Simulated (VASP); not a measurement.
**Geometry relaxation of TiO2 (part 1 of 2)**

System: TiO2 (6 atoms in the cell).
Method: Kohn-Sham DFT of a periodic cell, PBE with D3(BJ), VASP PAW PBE potentials, recommended, no spin polarisation (VASP 6.6.1).

The structure derives from a Materials Project entry.

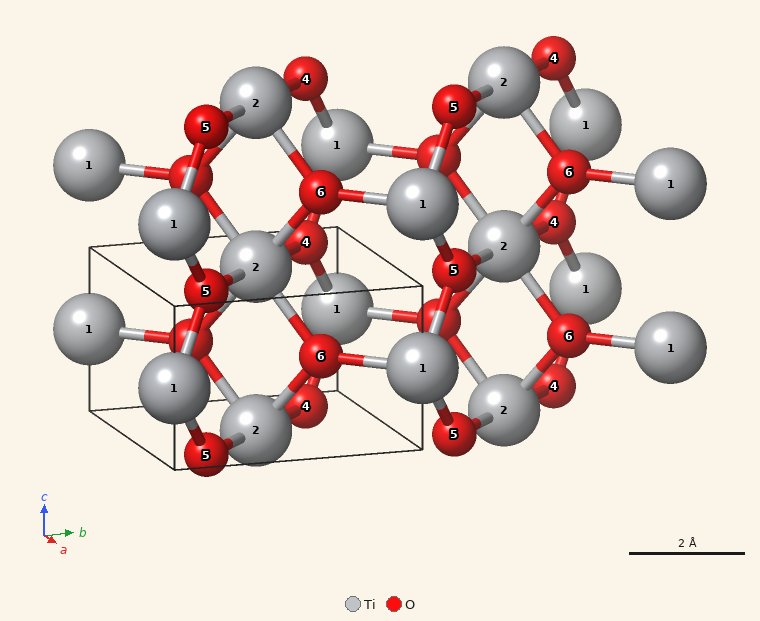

Fig. 1: The starting structure (ball-and-stick view of the cell of the calculation, repeated 1 × 2 × 2, seen slightly off an axis; atoms are numbered from 1 in the order of the input). An atom can appear more than once, as a periodic image. Near neighbours in the periodic cell (some may lie outside the picture): Ti has 6 O at 1.95 to 1.98 Å; O has 3 Ti at 1.95 to 1.98 Å.

INCAR:
```
SYSTEM = TiO2
ALGO = Normal ; EDIFF = 1E-7
EDIFFG = -0.01 ; ENCUT = 600
GGA = PE ; IBRION = 2
ISIF = 3 ; ISMEAR = 0
IVDW = 12 ; KPAR = 2
LASPH = .TRUE. ; LCHARG = .FALSE.
LREAL = .FALSE. ; LWAVE = .FALSE.
NELM = 80 ; NSW = 60
PREC = Accurate ; SIGMA = 0.02
```

KPOINTS:
```
k-points
0
G
  6 6 8
  0 0 0
```

POSCAR:
```
TiO2
1.0
    4.5998373239      0.0000000000      0.0000000000
    0.0000000000      4.5998373239      0.0000000000
    0.0000000000      0.0000000000      2.9592135600
Ti O
2 4
Direct
    0.0000000000      0.0000000000      0.5000000000
    0.5000000000      0.5000000000      0.0000000000
    0.3043213200      0.3043213200      0.5000000000
    0.1956786800      0.8043213200      0.0000000000
    0.8043213200      0.1956786800      0.0000000000
    0.6956786800      0.6956786800      0.5000000000
```

Hardware: 2 threads of Intel Xeon (Granite Rapids), 64 GiB of memory available, shared host.

Launched with:
```bash
cat potpaw_PBE.64/Ti_sv/POTCAR potpaw_PBE.64/O/POTCAR > POTCAR
mpirun -np 2 vasp_std > vasp.out
```

OSZICAR:
```
N       E                     dE             d eps       ncg     rms          rms(c)
DAV:   1     0.734929231842E+03    0.73493E+03   -0.27521E+04  2800   0.225E+03
DAV:   2     0.667646533377E+02   -0.66816E+03   -0.64542E+03  2940   0.633E+02
DAV:   3    -0.640083384883E+02   -0.13077E+03   -0.12603E+03  4388   0.232E+02
DAV:   4    -0.708217301785E+02   -0.68134E+01   -0.68060E+01  3840   0.568E+01
DAV:   5    -0.711628553607E+02   -0.34113E+00   -0.34105E+00  4016   0.104E+01    0.314E+01
DAV:   6    -0.541676443038E+02    0.16995E+02   -0.11949E+02  3416   0.104E+02    0.118E+01
DAV:   7    -0.537942711167E+02    0.37337E+00   -0.17464E+01  3512   0.333E+01    0.766E+00
DAV:   8    -0.539373671080E+02   -0.14310E+00   -0.54415E+00  3532   0.212E+01    0.500E+00
DAV:   9    -0.536543015246E+02    0.28307E+00   -0.25846E+00  3544   0.139E+01    0.121E+00
DAV:  10    -0.536604870486E+02   -0.61855E-02   -0.12109E-01  3464   0.281E+00    0.216E-01
DAV:  11    -0.536609952715E+02   -0.50822E-03   -0.70986E-03  3828   0.564E-01    0.955E-02
DAV:  12    -0.536609779897E+02    0.17282E-04   -0.55468E-04  3772   0.157E-01    0.665E-02
DAV:  13    -0.536609262016E+02    0.51788E-04   -0.26421E-04  3828   0.124E-01    0.588E-03
DAV:  14    -0.536609273736E+02   -0.11720E-05   -0.10851E-05  3600   0.254E-02    0.510E-03
DAV:  15    -0.536609274718E+02   -0.98200E-07   -0.19100E-06  3424   0.887E-03    0.164E-03
DAV:  16    -0.536609274839E+02   -0.12084E-07   -0.21888E-07  2476   0.446E-03
   1 F= -.55148328E+02 E0= -.55148328E+02  d E =-.551483E+02
       N       E                     dE             d eps       ncg     rms          rms(c)
DAV:   1    -0.536894015104E+02   -0.28474E-01   -0.57391E-01  3968   0.854E+00    0.118E+00
DAV:   2    -0.536743542264E+02    0.15047E-01   -0.62262E-02  3144   0.258E+00    0.478E-01
DAV:   3    -0.536715558751E+02    0.27984E-02   -0.24680E-02  3452   0.994E-01    0.135E-01
DAV:   4    -0.536715277330E+02    0.28142E-04   -0.45198E-03  4204   0.393E-01    0.105E-01
DAV:   5    -0.536716436724E+02   -0.11594E-03   -0.19913E-04  3588   0.134E-01    0.647E-02
DAV:   6    -0.536718632501E+02   -0.21958E-03   -0.54006E-04  4468   0.111E-01    0.275E-02
DAV:   7    -0.536718692317E+02   -0.59816E-05   -0.25565E-05  3508   0.335E-02    0.224E-02
DAV:   8    -0.536718713652E+02   -0.21335E-05   -0.12882E-05  3356   0.359E-02    0.258E-03
DAV:   9    -0.536718712446E+02    0.12059E-06   -0.99118E-07  4084   0.773E-03    0.420E-03
DAV:  10    -0.536718711699E+02    0.74686E-07   -0.23760E-07  2724   0.488E-03
   2 F= -.55148279E+02 E0= -.55148279E+02  d E =0.493746E-04
       N       E                     dE             d eps       ncg     rms          rms(c)
DAV:   1    -0.536714890179E+02    0.38223E-03   -0.15133E-01  3952   0.436E+00    0.607E-01
DAV:   2    -0.536675014381E+02    0.39876E-02   -0.16118E-02  3128   0.131E+00    0.245E-01
DAV:   3    -0.536667641815E+02    0.73726E-03   -0.64340E-03  3372   0.513E-01    0.649E-02
DAV:   4    -0.536667753121E+02   -0.11131E-04   -0.11266E-03  4168   0.185E-01    0.539E-02
DAV:   5    -0.536668096245E+02   -0.34312E-04   -0.52536E-05  3500   0.701E-02    0.326E-02
DAV:   6    -0.536668768075E+02   -0.67183E-04   -0.14377E-04  4480   0.551E-02    0.145E-02
DAV:   7    -0.536668782734E+02   -0.14658E-05   -0.64723E-06  3496   0.175E-02    0.115E-02
DAV:   8    -0.536668799235E+02   -0.16501E-05   -0.33775E-06  3340   0.182E-02    0.134E-03
DAV:   9    -0.536668801153E+02   -0.19182E-06   -0.16423E-07  2152   0.370E-03    0.230E-03
DAV:  10    -0.536668800843E+02    0.31038E-07   -0.65515E-08  1732   0.283E-03
   3 F= -.55148920E+02 E0= -.55148920E+02  d E =-.591855E-03
       N       E                     dE             d eps       ncg     rms          rms(c)
DAV:   1    -0.536674009724E+02   -0.52086E-03   -0.29724E-02  2872   0.182E+00    0.148E-01
DAV:   2    -0.536671769141E+02    0.22406E-03   -0.13645E-03  3160   0.349E-01    0.904E-02
DAV:   3    -0.536670427887E+02    0.13413E-03   -0.35024E-04  3468   0.170E-01    0.326E-02
DAV:   4    -0.536670271427E+02    0.15646E-04   -0.10175E-04  3692   0.886E-02    0.690E-03
DAV:   5    -0.536670267080E+02    0.43473E-06   -0.76240E-06  3200   0.266E-02    0.366E-03
DAV:   6    -0.536670267855E+02   -0.77575E-07   -0.89047E-07  2932   0.740E-03
   4 F= -.55149056E+02 E0= -.55149056E+02  d E =-.135594E-03
```

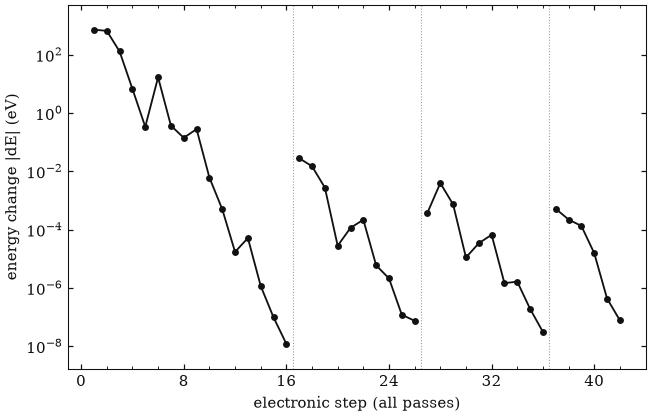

Fig. 2: Convergence of the self-consistent field: energy change |dE| against the electronic step. Each stretch between dotted lines is the SCF of one geometry step of a relaxation. The 4 ionic steps take 6 to 16 electronic steps each. The density is held fixed in the first few steps, and dE rises again when its update begins.

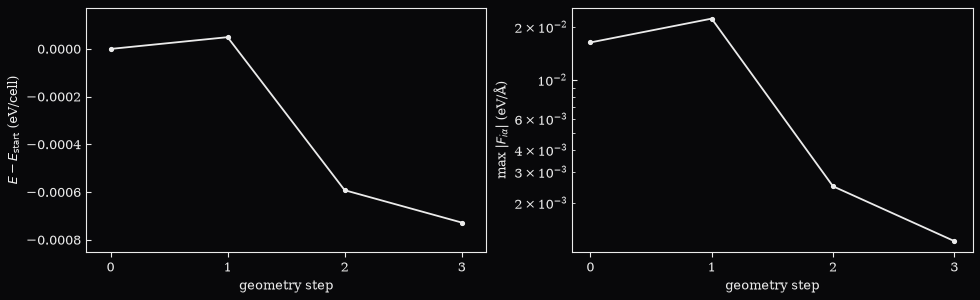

Fig. 3: Progress of the relaxation, step by step (steps are counted from 0). No atom moves by more than 0.005 Å relative to the cell. Cell: a = b 4.600 → 4.609 Å (+0.2 %), c 2.959 → 2.958 Å (0.0 %). Volume +0.4 %. The space group stays P4_2/mnm (No. 136). After 3 geometry steps the energy has fallen by 0.7 meV per cell of the calculation. Largest force component: 0.016 eV/Å at the start, 0.0012 eV/Å at the end. (Atoms are counted from 1 in the order of the input.)

Parts of OUTCAR:
```
SYSTEM = TiO2
   EDIFF = 1E-7
   EDIFFG = -0.01
   ENCUT = 600
   GGA = PE
   IBRION = 2
   ISIF = 3
   ISMEAR = 0
   IVDW = 12
   LASPH = .TRUE.
   LREAL = .FALSE.
   NELM = 80
   NSW = 60
   PREC = Accurate
 IVDW          = 12
 VDW_S6        =  1.00000000  s6, scaling of the dipole-dipole dispersion
 VDW_S8        =  0.78750002  s8, scaling of the dipole-quadrupole dispersion
 VDW_A1        =  0.42890000  a1, scaling of the critical radii
 VDW_A2        =  4.44070005  a2, offset of the critical radii
 VDW_RADIUS    = 50.20216178  two-body interaction cutoff (in Angstroms)
 VDW_CNRADIUS  = 21.16708996  CN, coordination number cutoff (in Angstroms)

 ion  position               nearest neighbor table
   1  0.000  0.000  0.500-   4 1.95   5 1.95   4 1.95   5 1.95   3 1.98   6 1.98
   2  0.500  0.500  0.000-   3 1.95   6 1.95   3 1.95   6 1.95   5 1.98   4 1.98
   3  0.304  0.304  0.500-   2 1.95   2 1.95   1 1.98
   4  0.196  0.804  0.000-   1 1.95   1 1.95   2 1.98
   5  0.804  0.196  0.000-   1 1.95   1 1.95   2 1.98
   6  0.696  0.696  0.500-   2 1.95   2 1.95   1 1.98

  LATTYP: Found a simple tetragonal cell.
 ALAT       =     4.5998373239
 C/A-ratio  =     0.6433300466

  Lattice vectors:

 A1 = (   4.5998373239,   0.0000000000,   0.0000000000)
 A2 = (   0.0000000000,   4.5998373239,   0.0000000000)
 A3 = (   0.0000000000,   0.0000000000,   2.9592135600)

Analysis of symmetry for initial positions (statically):
=====================================================================
 Subroutine PRICEL returns:
 Original cell was already a primitive cell.

 Routine SETGRP: Setting up the symmetry group for a
 simple tetragonal supercell.

 Subroutine GETGRP returns: Found 16 space group operations
 (whereof  8 operations were pure point group operations)
 out of a pool of 16 trial point group operations.

The static configuration has the point symmetry D_2h.
 The point group associated with its full space group is D_4h.

Analysis of symmetry for dynamics (positions and initial velocities):
=====================================================================
 Subroutine PRICEL returns:
 Original cell was already a primitive cell.

 Routine SETGRP: Setting up the symmetry group for a
 simple tetragonal supercell.

 Subroutine GETGRP returns: Found 16 space group operations
 (whereof  8 operations were pure point group operations)
 out of a pool of 16 trial point group operations.

The dynamic configuration has the point symmetry D_2h.
 The point group associated with its full space group is D_4h.

 Subroutine INISYM returns: Found 16 space group operations
 (whereof  8 operations are pure point group operations),
 and found     1 'primitive' translations

----------------------------------------------------------------------------------------

                                     Primitive cell

  volume of cell :      62.6125

  direct lattice vectors                    reciprocal lattice vectors
     4.599837324  0.000000000  0.000000000     0.217398993  0.000000000  0.000000000
     0.000000000  4.599837324  0.000000000     0.000000000  0.217398993  0.000000000
     0.000000000  0.000000000  2.959213560     0.000000000  0.000000000  0.337927622

  length of vectors
     4.599837324  4.599837324  2.959213560     0.217398993  0.217398993  0.337927622

  position of ions in fractional coordinates (direct lattice)
     0.000000000  0.000000000  0.500000000
     0.500000000  0.500000000  0.000000000
     0.304321320  0.304321320  0.500000000
     0.195678680  0.804321320  0.000000000
     0.804321320  0.195678680  0.000000000
     0.695678680  0.695678680  0.500000000

  ion indices of the primitive-cell ions
   primitive index   ion index
                 1           1
                 2           2
                 3           3
                 4           4
                 5           5
                 6           6

----------------------------------------------------------------------------------------

 KPOINTS: k-points

Automatic generation of k-mesh.
 Grid dimensions read from file:
 generate k-points for:    6    6    8

 Generating k-lattice:

  Cartesian coordinates                     Fractional coordinates (reciprocal lattice)
     0.036233165  0.000000000  0.000000000     0.166666667  0.000000000  0.000000000
     0.000000000  0.036233165  0.000000000     0.000000000  0.166666667  0.000000000
     0.000000000  0.000000000  0.042240953     0.000000000  0.000000000  0.125000000

  Length of vectors
     0.036233165  0.036233165  0.042240953

  Shift w.r.t. Gamma in fractional coordinates (k-lattice)
     0.000000000  0.000000000  0.000000000

 Subroutine IBZKPT returns following result:
 ===========================================

 Found     50 irreducible k-points:

 Following reciprocal coordinates:
            Coordinates               Weight
  0.000000  0.000000  0.000000      1.000000
  0.166667  0.000000  0.000000      4.000000
  0.333333  0.000000  0.000000      4.000000
  0.500000  0.000000  0.000000      2.000000
  0.166667  0.166667  0.000000      4.000000
  0.333333  0.166667  0.000000      8.000000
  0.500000  0.166667  0.000000      4.000000
  0.333333  0.333333  0.000000      4.000000
  0.500000  0.333333  0.000000      4.000000
  0.500000  0.500000  0.000000      1.000000
  0.000000  0.000000  0.125000      2.000000
  0.166667  0.000000  0.125000      8.000000
  0.333333  0.000000  0.125000      8.000000
  0.500000  0.000000  0.125000      4.000000
  0.166667  0.166667  0.125000      8.000000
  0.333333  0.166667  0.125000     16.000000
  0.500000  0.166667  0.125000      8.000000
  0.333333  0.333333  0.125000      8.000000
  0.500000  0.333333  0.125000      8.000000
  0.500000  0.500000  0.125000      2.000000
  0.000000  0.000000  0.250000      2.000000
  0.166667  0.000000  0.250000      8.000000
  0.333333  0.000000  0.250000      8.000000
  0.500000  0.000000  0.250000      4.000000
 [... further k-points ...]
   k-points           NKPTS =     50   k-points in BZ     NKDIM =     50   number of bands    NBANDS=     28
   number of dos      NEDOS =    301   number of ions     NIONS =      6
   total plane-waves  NPLWV =  38400
   dimension x,y,z NGX =    40 NGY =   40 NGZ =   24
   dimension x,y,z NGXF=    80 NGYF=   80 NGZF=   48
   ions per type =               2   4
   NGX,Y,Z   is equivalent  to a cutoff of  14.46, 14.46, 13.48 a.u.
   NGXF,Y,Z  is equivalent  to a cutoff of  28.91, 28.91, 26.97 a.u.
 SYSTEM =  TiO2
   PREC   = accura    normal or accurate (medium, high low for compatibility)
   ISTART =      0    job   : 0-new  1-cont  2-samecut
   ICHARG =      2    charge: 1-file 2-atom 10-const
   ISPIN  =      1    spin polarized calculation?
   LNONCOLLINEAR =      F non collinear calculations
   LSORBIT =      F    spin-orbit coupling
   LASPH  =      T    aspherical Exc in radial PAW
   ENCUT  =  600.0 eV  44.10 Ry    6.64 a.u.   9.19  9.19  5.91*2*pi/ulx,y,z
   NELM   =     80;   NELMIN=  2; NELMDL= -5     # of ELM steps
   EDIFF  = 0.1E-06   stopping-criterion for ELM
   LREAL  =      F    real-space projection
   EDIFFG = -.1E-01   stopping-criterion for IOM
   NSW    =     60    number of steps for IOM
   IBRION =      2    ionic relax: 0-MD 1-quasi-New 2-CG
   NFREE  =      1    steps in history (QN), initial steepest desc. (CG)
   ISIF   =      3    stress and relaxation
   ISYM   =      2    0-nonsym 1-usesym 2-fastsym
   POTIM  = 0.5000    time-step for ionic-motion
   TEBEG  =    0.0;   TEEND  =   0.0 temperature during run
   PSTRESS=    0.0 pullay stress
   NELECT =      48.0000    total number of electrons
   NUPDOWN=      -1.0000    fix difference up-down
   EMIN   =  10.00;   EMAX   =-10.00  energy-range for DOS
   EFERMI =   0.00;   METHOD = LEGACY
   ISMEAR =     0;   SIGMA  =   0.02  broadening in eV -4-tet -1-fermi 0-gaus
   EFERMI_NEDOS =   21; number of points for ismear=-14 and -15
   IALGO  =     38    algorithm
   IMIX   =      4    mixing-type and parameters
     AMIX     =   0.40;   BMIX     =  1.00
     AMIX_MAG =   1.60;   BMIX_MAG =  1.00
  volume/ion in A,a.u.               =      10.44        70.42
  Fermi-wavevector in a.u.,A,eV,Ry     =   1.498309  2.831394 30.544140  2.244931
  Thomas-Fermi vector in A             =   2.610085
   LORBIT       =      0    0 simple, 1 ext, 2 COOP (PROOUT), +10 PAW based schemes
   GGA     = PE    functional components
   LHFCALC =     F    Hartree Fock is set to
   AEXX    =    0.0000 exact exchange contribution
   IVDW    =    12    specifies the selected vdW correction
   LEPSILON=     F    determine dielectric tensor
   LRPA    =     F    only Hartree local field effects (RPA)
 conjugate gradient relaxation of ions
 non-spin polarized calculation
 Gauss-broadening in eV      SIGMA  =   0.02
  energy-cutoff  :      600.00
  volume of cell :       62.61
 maximum number of plane-waves:      2112
 NGX is ok and might be reduce to    40
   NGX = 19   NGY = 19   NGZ = 11

--------------------------------------- Ionic step        1  -------------------------------------------

 number of electron      47.9999988 magnetization

 Free energy of the ion-electron system (eV)
  ---------------------------------------------------
  ext. energy  EPLUGINS =         0.00000000
  ---------------------------------------------------
  free energy    TOTEN  =       -53.66092748 eV

  energy without entropy =      -53.66092748  energy(sigma->0) =      -53.66092748

------------------------ aborting loop because EDIFF is reached ----------------------------------------

 Edisp (eV)   -1.48740

 E8    (eV) :    -0.5922

  FORCE on cell =-STRESS in cart. coord.  units (eV):
  Direction    XX          YY          ZZ          XY          YZ          ZX
  --------------------------------------------------------------------------------------
  -------------------------------------------------------------------------------------
  Total       0.36788     0.36788     0.15752    -0.00000     0.00000     0.00000
  in kB       9.41353     9.41353     4.03064    -0.00000     0.00000     0.00000
  external pressure =        7.62 kB  Pullay stress =        0.00 kB

 VOLUME and BASIS-vectors are now :
```
